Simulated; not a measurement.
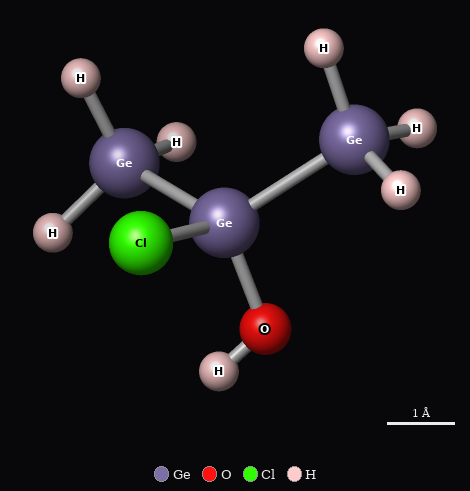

The structure as given in the input (ball-and-stick view, seen at a tilt). Sticks mark near contacts.

## Run report: Ge₃H₇ClO, single-point calculation

System: Ge₃H₇ClO.
Method: RKS r2SCAN0-D4/def2-TZVPP.

The geometry comes from this level: PBE0-D4/def2-TZVP.

## What the program printed
```
Functional definition: r2SCAN0
  name "r2SCAN0"
  cite "Bursch, Neugebauer, Ehlert & Grimme, J. Chem. Phys. 156, 134105 (2022) doi:10.1063/5.0086040"
  cite "Furness, Kaplan, Ning, Perdew & Sun, J. Phys. Chem. Lett. 11, 8208 (2020) doi:10.1021/acs.jpclett.0c02405"
  cite "Furness, Kaplan, Ning, Perdew & Sun, J. Phys. Chem. Lett. 11, 9248 (2020) doi:10.1021/acs.jpclett.0c03077"
  parent r2scan
  parameter a = 0.25
  parameter k0 = 0.174
  parameter k1 = 0.065
  parameter a1 = 4.9479
  exchange = (1 - a)*r2scan_x(k0 = k0, k1 = k1, a1 = a1) + a*exact_x
  correlation = r2scan_c
2092 factors; their error is unknown
mean field evaluation 1: about -184232.3014 eV, gradient 5.6e1 eV
mean field evaluation 2: about -184220.1063 eV, gradient 9.7e1 eV
mean field evaluation 4: about -184236.9243 eV, gradient 4.3e0 eV
mean field evaluation 8: about -184236.9567 eV, gradient 6.7e-2 eV
mean field evaluation 16: about -184237.7997 eV, gradient 4.6e-5 eV
mean field -184237.79972709 eV, -6770.6142591047 hartree, gradient 4.6e-5 eV, S^2 0.000000; 0 other end points of the search recorded, 0 dependent functions left out
reference -184237.79973871 eV, -6770.6142595316 hartree; 64, 64 occupied and 251, 251 virtual orbitals, 2092 factors
Total energy: -184237.90239604 eV, -6770.6180321189 hartree
```

The run was set up as follows.

## Input file
```yaml
crystal:
  periodic: [false, false, false]
  atoms:
    - {symbol: Ge, position_ang: [-0.943651, 0.348926, 0.346639]}
    - {symbol: Ge, position_ang: [-0.004113, 1.297489, -1.680030]}
    - {symbol: Ge, position_ang: [-3.335633, -0.080594, 0.519331]}
    - {symbol: O, position_ang: [-0.001906, -1.133038, 0.644055]}
    - {symbol: Cl, position_ang: [-0.503971, 1.718827, 1.988255]}
    - {symbol: H, position_ang: [-0.228214, 0.326275, -2.847970]}
    - {symbol: H, position_ang: [1.494026, 1.542758, -1.469371]}
    - {symbol: H, position_ang: [-0.723169, 2.622010, -1.971176]}
    - {symbol: H, position_ang: [-3.615866, -0.770166, 1.863206]}
    - {symbol: H, position_ang: [-3.785721, -0.995221, -0.630508]}
    - {symbol: H, position_ang: [-4.097650, 1.249435, 0.448196]}
    - {symbol: H, position_ang: [-0.180541, -1.521364, 1.504826]}
basis:
  gaussian: {orbitals: def2-TZVPP}
hamiltonian: {xc: {name: r2SCAN0}, dispersion: d4}
```

Run as:
```bash
dft run in.yaml --threads 4 --pin off --events-out ev --progress --plain --max-ram 66560MiB --backend cuda --devices 0, --max-vram 37GiB
```

## Results in brief

| quantity | value |
| --- | --- |
| outcome | converged |
| total energy | −184237.9024 eV |
| mean-field energy | −184237.7997 eV |
| dispersion energy | −0.1027 eV |
| SCF solution under orbital rotations | stable |
| hardware | 4 CPU threads and a GPU, shared host |
| wall time | 3.9 s (CPU time 4.9 s) |
| peak memory | 1.1 GiB |

Hardware: one NVIDIA H100 GPU, with 4 threads of AMD EPYC 7R13. The machine and GPU were shared, and the program was a development build.
